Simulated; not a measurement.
# Zn on the Se site in ZnSe: how the atoms around it move

Zn on the Se site in ZnSe, a crystal with space group F4̄3m: charge state −2, in a supercell of 54 atoms whose total spin moment was set to 2 μB. The atoms were relaxed with r²SCAN.

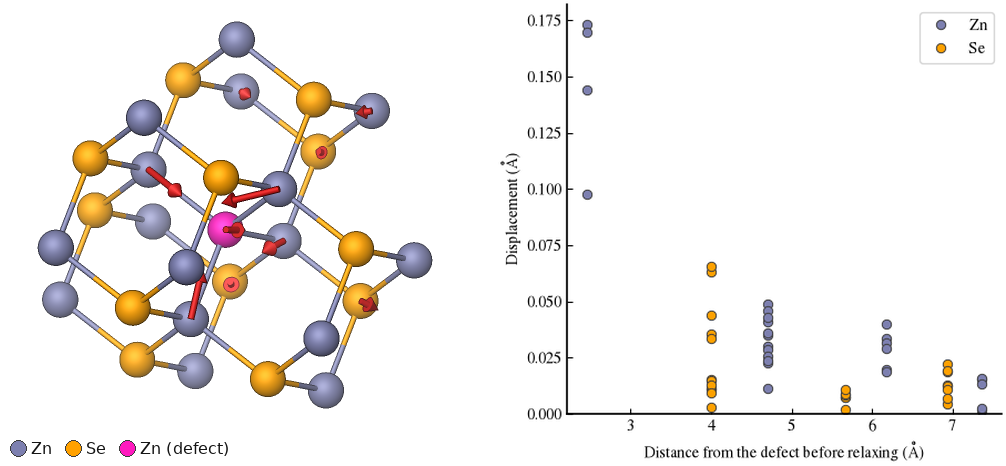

Left: the surroundings of the defect before relaxing, with arrows 9 times as long as the displacements. Right: how far each other atom moves.

The nearest neighbours of the Zn atom are four Zn. Their distance from it shrinks from 2.45 to 2.33 Å on average. They don't all do so alike: afterwards they lie between 2.27 and 2.36 Å away. The largest displacement of another atom is 0.17 Å; beyond 6.0 Å, half the shortest distance between a defect and its periodic image, no atom moves by more than 0.05 Å.

Measured cost: 19 s on 1 × NVIDIA H100 80GB HBM3 with 5 threads of AMD EPYC 7R13 (Zen 3), shared host (relaxation of atoms, r2SCAN, spin-polarised, Zn14Se13, 54 atoms, charge -2, k-mesh 1×1×1, cutoff 500 eV).
